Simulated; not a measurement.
# Atoms in NiWO₄

NiWO₄ (space group P2/c, No. 13); a = 4.531 Å, b = 5.618 Å, c = 4.891 Å and β = 90.2°. The picture shows the structure after relaxing cell and atoms with PBEsol.

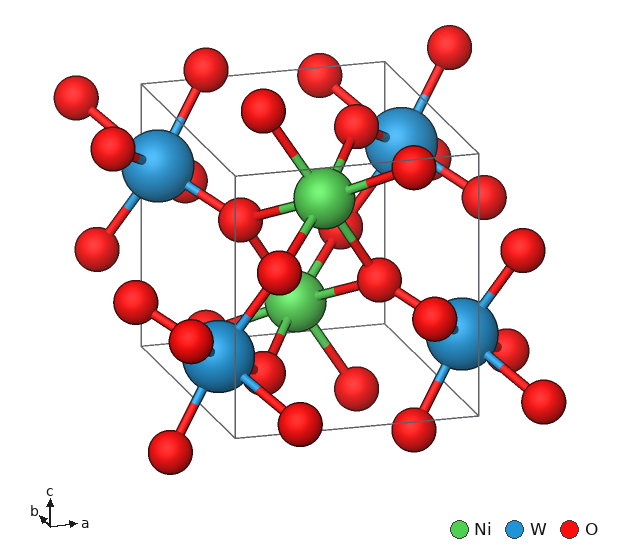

The frame is the conventional cell. Atoms beyond the cell are drawn where they complete the neighbours of those inside.

Around each Ni lie six O, at the corners of a distorted octahedron, 2.00–2.03 Å away. Each W has six O neighbours, four at 1.81–1.91 Å and two at 2.10 Å. The NiO₆ octahedra share edges with one another. Taken together, the bonds run through the whole crystal in three dimensions.

With 2 formula units in a cell of 124.5 Å³ the density is 8.18 g/cm³.

Run time: 11 s on 1 × NVIDIA GB200 (shared by up to 2 runs) with 16 threads of Arm Neoverse V2, shared host (cell relaxation, PBEsol, spin-polarised, NiWO4, 12 atoms, k-mesh 6×6×6, cutoff 420 eV).
